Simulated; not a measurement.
# SiC (F-43m): V_C, q = +1, part 2 of 2

Wanted: the geometry of V_C at charge +1 in SiC (F-43m), and the states that it brings. We take a cell of 54 host atoms with 1 C taken out.

Plane-wave PAW DFT, r2SCAN; relaxation and single points of a defect supercell at fixed charge in a uniform background.

So far: Set-up; Relaxation, r2SCAN.

## (2) Relaxation, r2SCAN (continued)

Level of this step: plane-wave PAW DFT, r2SCAN; relaxation of all atoms of a defect supercell at fixed charge in a uniform background.

The steps of the relaxation:

| step | energy less that of the first step (eV) | largest force component (eV/Å) |
| --- | --- | --- |
| 1 | 0.0000 | 2.2276 |
| 2 | -1.4187 | 1.0064 |
| 3 | -1.8592 | 0.0615 |
| 4 | -1.8613 | 0.0479 |
| 5 | -1.8616 | 0.0314 |
| 6 | -1.8618 | 0.0189 |
| 7 | -1.8618 | 0.0189 |

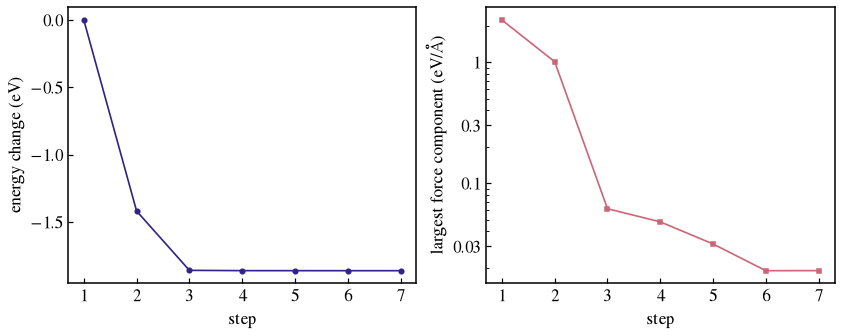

Energy and largest force along the relaxation.

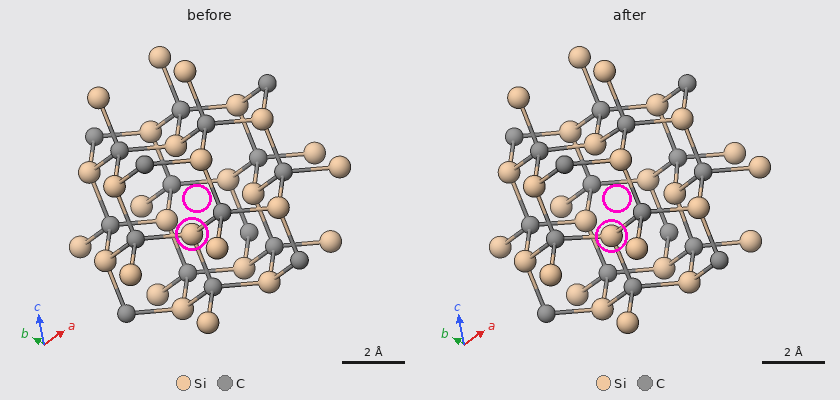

Before and after: the atoms that start within 5 Å of the centre. Si27, which moves most, is ringed if it is among them. A ring with no atom in it marks the empty centre.

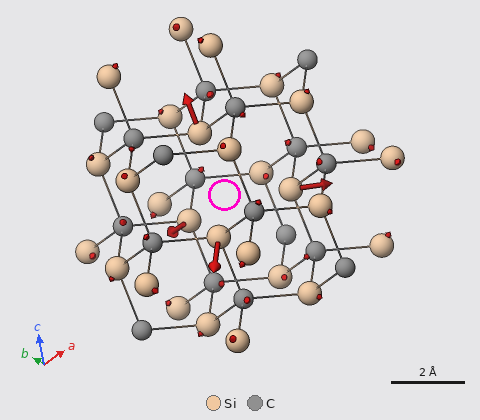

Displacements in the relaxation from the typed sites near the centre, exaggerated, the mean shift taken out; the longest in the cell stands for 0.08 Å. A ring marks the centre wherever it is empty.

The atoms that moved most (Å, from the sites as typed, ahead of the random displacement, the mean shift of all atoms taken out):

| atom | dx | dy | dz | length |
| --- | --- | --- | --- | --- |
| Si27 | -0.047 | -0.048 | -0.045 | 0.081 |
| Si44 | -0.031 | 0.036 | 0.034 | 0.059 |
| Si28 | 0.035 | 0.035 | -0.031 | 0.058 |
| Si32 | 0.034 | -0.031 | 0.034 | 0.057 |
| Si9 | -0.012 | -0.001 | -0.001 | 0.012 |
| Si21 | -0.001 | -0.012 | -0.001 | 0.012 |
| Si25 | -0.001 | -0.001 | -0.012 | 0.012 |
| C45 | 0.012 | -0.001 | -0.001 | 0.012 |

The largest force component ends at 0.0189 eV/Å, within the tolerance of 0.02 eV/Å. The energy fell by 1.86 eV, counted from the randomly displaced start.

Neighbours of the ideal centre at the end:

| atom | distance (Å) |
| --- | --- |
| Si32 | 1.946 |
| Si44 | 1.947 |
| Si28 | 1.947 |
| Si27 | 1.960 |
| C22 | 3.072 |
| C10 | 3.073 |
| C26 | 3.073 |
| C43 | 3.075 |
| C16 | 3.076 |
| C31 | 3.076 |
| C12 | 3.077 |
| C24 | 3.077 |
| C39 | 3.077 |
| C33 | 3.084 |
| C45 | 3.085 |
| C29 | 3.086 |

## (3) Single point on the relaxed structure

This run also reports how far each state near the gap is spread, and the spin density at the nuclei.

Input file qp1_M1.point/input.yaml:

```yaml
crystal:
  checkpoint: "../qp1_M1.relax.run"
  host: checkpoint
total_charge: 1
basis:
  ecutwfc: 500
  xc_grid: 2
hamiltonian:
  xc: r2scan
kpoints:
  mp_grid: { grid: [2, 2, 2], shift: [0.5, 0.5, 0.5] }
magnetization:
  spin_polarized: true
  initial_magnetization: 1
  spin_locking: { lock_magnetization: hard }
scf:
  occupations: { method: fixed }
  max_iter: 100
output:
  forces: true
  eigenvalues: true
  charged_corrections:
    epsilon: 7.01
    static_epsilon: 10.34
    defect_position: [0.416667, 0.416667, 0.416667]
  eigenstates: { localisation: true }
  populations: true
  efg: {}
checkpoint:
  read: "../qp1_M1.relax.run"
  write: "../qp1_M1.point.run"
  compress: false
  write_wavefunctions: false
  write_every: 100000
```

The run is started by

```
$ dft run input.yaml --threads 4 --pin off --max-ram 7536MiB --backend cpu --events-out ev --progress --plain --runs-dir out
```

Numbers of over 12 decimals in the logs are rounded to 6 here.

What it wrote:

```text
[...]
crystal.checkpoint: the structure is that of <dir>, a `relax` run, at its step 7: its result, under r2scan at a charge of 1 e; 53 atoms read, 0 with a starting moment; crystal.structure_sha256 for this input is
[...]
Crystal: 53 atoms, lattice volume = 558.130 Å³
Basis set: ecut = 500 eV, 14163 PW (Γ), exchange–correlation on 144×144×144 points (8 copies of the dense FFT grid, shifted against one another)
Bands: 159, of which v1, the nominal top of the filled ones, is band 106 counted from 1 (105 counted from 0)
Symmetry: 1 space group operations
[...]
k-points: 4 of 8 (time reversal used)
[...]
Stability of the state it starts from, as read at its close in the collinear treatment: not read, because the mixer in use, unlike msr1, does not test its closes by its own steps (another_mixer); its run was given moments
Starting moments: Σ|m| = 1 μB on 53 of 53 sites; this step starts from the density that it was given
[...]
SCF iter   1: F=—  HF=-23820.423033 eV  |F-HF|=—  |Δ(HF+E_count)|=         —  Δρ=5.10e-7 (↑4.60e-7 ↓5.10e-7)  dr2=4.56e-9  dr2_τ=1.34e-11  dr2_m=4.49e-11  M=1.000 μB ∫|m|=1.114 μB  β_m=1.20  ethr=6.85e-12  ⟨swp⟩=3.5  Hψ=2982  notcnv=0
[...]
SCF iter   2: F=-23820.423033 eV  HF=-23820.423033 eV  |F-HF|=1.46e-9  |Δ(HF+E_count)|=   1.59e-9  Δρ=3.77e-7 (↑3.54e-7 ↓3.77e-7)  dr2=2.59e-9  dr2_τ=7.75e-12  dr2_m=1.66e-11  M=1.000 μB ∫|m|=1.114 μB  ethr=2.16e-12  ⟨swp⟩=2.5  Hψ=2048  notcnv=0
SCF 1 converged in 2 iterations: F = -23820.423033 eV  dr2 = 2.59e-9
[...]
this state was not tested for a lower state beside it, because the mixer in use, unlike msr1, does not test its closes by its own steps (another_mixer; see scf.mixing.algorithm and scf.lower_state_search)
SCF converged after 2 iterations
Magnetization: 1.0000 μB (106.0000 up, 105.0000 down)
Absolute magnetization: 1.1170 μB (∫|ρ↑−ρ↓|, with the PAW one-centre terms)
[...]
Per-site moments (μB) at R_I (Å): [(0.000489433, 0.777586), (0.000824872, 0.775535), (0.006773, 0.775535), [... 50 left out ...]
Free energy (F): -23820.423033 eV
[...]
Internal energy: -23820.423033 eV  (E = F + TS)
E sigma→0 (E₀):  -23820.423033 eV
Fermi energy:    11.238150 (↑ 11.238150, ↓ 8.986918) eV
[...]
--- Forces (eV/Å), atoms counted from 1 ---
  atom   1  Si     0.00163519     0.00135625     0.00077595
  atom   2  C     -0.00037654    -0.00060645    -0.00059604
  [... 7 atoms left out ...]
  atom  10  C     -0.00296926    -0.00484600    -0.00159720
  [... 5 atoms left out ...]
  atom  16  C      0.00050217    -0.00228229     0.00160702
  [... 5 atoms left out ...]
  atom  22  C     -0.00691154    -0.00226943    -0.00243402
  [... 3 atoms left out ...]
  atom  26  C     -0.00318702    -0.00167989     0.00158085
  atom  27  Si     0.01055413     0.01340733    -0.00649293
  atom  28  Si    -0.00631507     0.00862761     0.01054557
  [... 2 atoms left out ...]
  atom  31  C     -0.00173393     0.00104209    -0.00030765
  atom  32  Si     0.00152175     0.00440992    -0.00942651
  [... 10 atoms left out ...]
  atom  43  C     -0.00346343     0.00110520     0.00056008
  atom  44  Si     0.00529513    -0.01901591     0.00157919
  [... 9 atoms left out ...]
  max |Σ_I F_I| component: 3.74e-3 eV/Å
--- PAW observables at the nuclei: V_zz in 10²¹ V/m², potentials from the cell's mean, atoms counted from 1 ---
  [... 18 lines on atoms farther from the defect left out ...]
  atom  10  C  V_zz =    +0.745912   η = 0.4716   by run symmetry: allowed
            electrostatic potential = -418.176995 V   contact ρ = 864.758192 e/Å³   contact ρ_s (e/Å³): all electrons +0.092664, valence +0.096519
  [... 10 lines on atoms farther from the defect left out ...]
  atom  16  C  V_zz =    +0.839171   η = 0.3258   by run symmetry: allowed
[...]
atom  22  C  V_zz =    +0.755598   η = 0.4683   by run symmetry: allowed
[...]
atom  26  C  V_zz =    +0.741219   η = 0.4722   by run symmetry: allowed
[...]
atom  27  Si V_zz =    +6.337759   η = 0.0077   by run symmetry: allowed
[...]
atom  28  Si V_zz =    +5.778684   η = 0.0087   by run symmetry: allowed
[...]
atom  31  C  V_zz =    +0.839093   η = 0.3251   by run symmetry: allowed
[...]
atom  32  Si V_zz =    +5.817350   η = 0.0131   by run symmetry: allowed
[...]
atom  43  C  V_zz =    +0.839356   η = 0.3315   by run symmetry: allowed
[...]
atom  44  Si V_zz =    +5.802678   η = 0.0090   by run symmetry: allowed
[...]
--- Charged-cell corrections in eV (Makov–Payne, q = +1.000 e, ε = 7.010 of the electrons, 10.340 with the ions) ---
[...]
E_corr1          = +0.360301  (monopole, q²α_M/2εL)
  F Makov-Payne    = n/a  (the rows are of the electrons' constant alone; dft place-levels tells what screens the charge)
[...]
--- Band table (eV; the first three rows and the last of 8) ---
[...]
[... further k-points left out ...]
--- Löwdin populations: 53 sites ---
  site symbol       q [e]    m [muB]
     0     Si      2.8819     0.0003
     1      C      5.0148     0.0017
  [... 7 atoms left out ...]
     9      C      4.9883     0.0089
  [... 5 atoms left out ...]
    15      C      4.9860    -0.0017
  [... 5 atoms left out ...]
    21      C      4.9879     0.0085
  [... 3 atoms left out ...]
    25      C      4.9886     0.0090
    26     Si      3.1135     0.1498
    27     Si      3.1409     0.2056
  [... 2 atoms left out ...]
    30      C      4.9862    -0.0017
    31     Si      3.1398     0.2018
  [... 10 atoms left out ...]
    42      C      4.9859    -0.0018
    43     Si      3.1401     0.2045
  [... 9 atoms left out ...]
  spilling = 0.010291 (of n_electrons = 211.000000)
```

Run time: 52 s. Hardware: 4 threads of Arm Neoverse V1, shared host; peak memory 2.7 GiB.

From eigenstates.tsv, first k-point; energies on the run's zero. The participation number counts the atoms that a state is spread over, of 53; bands count from 0.

| spin | band | energy (eV) | occupation | participation | largest share on | share |
| --- | --- | --- | --- | --- | --- | --- |
| down | 99 | 8.335 | 1.00 | 37.9 | C12 | 0.04 |
| down | 100 | 8.419 | 1.00 | 36.9 | C53 | 0.05 |
| down | 101 | 8.491 | 1.00 | 37.0 | C49 | 0.05 |
| down | 102 | 8.492 | 1.00 | 37.0 | C41 | 0.04 |
| down | 103 | 8.987 | 1.00 | 33.3 | C49 | 0.05 |
| down | 104 | 8.987 | 1.00 | 33.3 | C18 | 0.05 |
| down | 105 | 11.674 | 0.00 | 10.6 | Si27 | 0.26 |
| down | 106 | 12.061 | 0.00 | 35.4 | Si32 | 0.09 |
| down | 107 | 12.063 | 0.00 | 35.6 | Si28 | 0.09 |
| down | 108 | 12.295 | 0.00 | 45.4 | Si27 | 0.06 |
| down | 109 | 12.433 | 0.00 | 20.7 | Si32 | 0.15 |
| up | 100 | 8.402 | 1.00 | 34.6 | C53 | 0.06 |
| up | 101 | 8.477 | 1.00 | 36.7 | C49 | 0.05 |
| up | 102 | 8.478 | 1.00 | 36.7 | C41 | 0.05 |
| up | 103 | 8.972 | 1.00 | 32.8 | C49 | 0.05 |
| up | 104 | 8.973 | 1.00 | 32.8 | C18 | 0.05 |
| up | 105 | 11.238 | 1.00 | 8.4 | Si27 | 0.30 |
| up | 106 | 11.735 | 0.00 | 10.7 | Si32 | 0.25 |
| up | 107 | 11.738 | 0.00 | 10.8 | Si28 | 0.21 |
| up | 108 | 12.190 | 0.00 | 45.4 | Si32 | 0.05 |
| up | 109 | 12.191 | 0.00 | 45.4 | Si28 | 0.05 |
| up | 110 | 12.238 | 0.00 | 47.7 | Si27 | 0.05 |

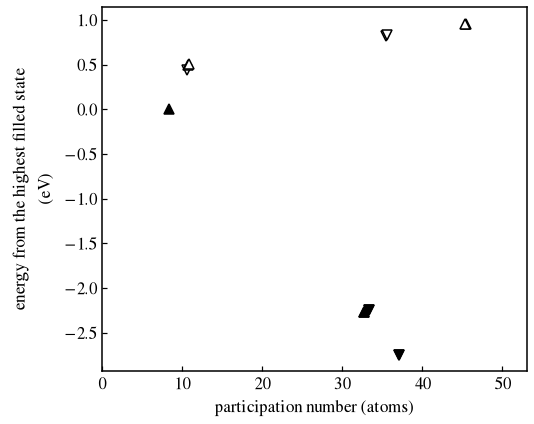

States next to the filling edge at the first k-point: energy against spread. Filled marks are occupied, open marks empty; triangles up and down are the spins.

Löwdin populations of the atoms near the centre, and their excess over far atoms of the same element, which can also hold differences between inequivalent host sites (the log counts sites from 0):

| atom | distance from the centre (Å) | electrons | excess |
| --- | --- | --- | --- |
| Si32 | 1.95 | 3.140 | 0.255 |
| Si44 | 1.95 | 3.140 | 0.256 |
| Si28 | 1.95 | 3.141 | 0.256 |
| Si27 | 1.96 | 3.113 | 0.229 |
| C22 | 3.07 | 4.988 | -0.026 |
| C10 | 3.07 | 4.988 | -0.025 |
| C26 | 3.07 | 4.989 | -0.025 |
| C43 | 3.08 | 4.986 | -0.028 |

The largest moments in the atoms' spheres: Si28 0.04, Si44 0.04, Si32 0.04, Si27 0.03, C29 0.01, C45 0.01 μB.

Isotropic hyperfine couplings from the contact spin densities (Fermi contact term with core polarisation, no dipolar part), the largest:

| atom | isotope | distance from the centre (Å) | contact spin density (e/Å³) | A (MHz) |
| --- | --- | --- | --- | --- |
| Si28 | 29Si | 1.95 | 1.73 | -227.7 |
| Si44 | 29Si | 1.95 | 1.72 | -226.3 |
| Si32 | 29Si | 1.95 | 1.70 | -224.3 |
| Si27 | 29Si | 1.96 | 1.35 | -178.4 |
| Si7 | 29Si | 4.75 | 0.420 | -55.3 |
| Si3 | 29Si | 4.75 | 0.419 | -55.2 |
| Si19 | 29Si | 4.75 | 0.419 | -55.2 |
| Si25 | 29Si | 4.74 | 0.289 | -38.0 |
| Si9 | 29Si | 4.74 | 0.288 | -37.9 |
| Si21 | 29Si | 4.75 | 0.285 | -37.5 |

From the caveats of place-levels on the r2SCAN run of this state at a 2×2×2 shifted mesh, each cut to its opening words:

- charge +1 (1 μB): it parts from the run at its places by a charge that spreads by about 1.3 Å along one vector (1.3 Å or more is wide), by its potential at epsilon 7.01, taken [...]
- charge +1 (1 μB): its alignment with the host at atomic sites is doubtful: the mean over the far sites moves by -0.1450 eV from their farther parts to their nearer, more than [...]
- charge +1 (1 μB): filled levels lie above empty ones at the fixed electron count
- charge +1 (1 μB): flagged: stability check not made

## (4) Results

- charge: +1
- total moment: 1.00 μB, locked in the input
- energy gained in the first finished relaxation of this state as set up: 1.86 eV, from the randomly displaced start
- largest displacement from the ideal sites: 0.08 Å
- atoms nearest to the centre: Si 1.95, Si 1.95, Si 1.95, Si 1.96, C 3.07, C 3.07, C 3.07, C 3.08, C 3.08, C 3.08, C 3.08, C 3.08, C 3.08, C 3.08 Å
- correction by place-levels, image charge and alignment (r2SCAN): 0.02 eV
- states at the filling edge: highest filled above lowest empty

In words: At charge +1 the cell relaxes by 1.86 eV from its start (a figure that depends in part on that start) in its first finished relaxation; after the last one (r2SCAN) atoms stand up to 0.08 Å from the ideal sites. place-levels (r2SCAN) holds charge +1 at 1 μB, and puts (+2/+1) at 1.17 eV and (+1/0) at 1.69 eV above the valence top, with a gap of 1.71 eV. The energy fell by 1.862 eV from the randomly displaced start; against the sites as typed, Si27 ends farthest off, by 0.08 Å, once the mean shift is taken out. Against a neutral run at the same places, place-levels reads the difference in charge as wide (1.32 Å where it is widest against the cell, wide from 1.31 Å); the carrier so read can be that of either run. Under r2SCAN at a 2×2×2 shifted mesh, the highest filled level lies above the lowest empty one, over k-points or spin channels, which fixed occupations don't describe. Limits: r2SCAN makes the gap too small and tends to spread out bound carriers.

[Logs are printed without paths, hosts, clocks, repeated set-up lines and the standing remarks that a program may print on its own settings, such as how far it seeks lower states.]

[Hosts, paths, dates, database ids (printed as entryN), source tags and the programs' standing remarks are cut or masked in the printed files.]

[A defect's name tells the site on which it was built; relaxed atoms can leave that site.]

[For some hosts the program warned that the k-mesh of the response run may be too coarse for force constants and the static dielectric constant; such warnings are not shown here.]
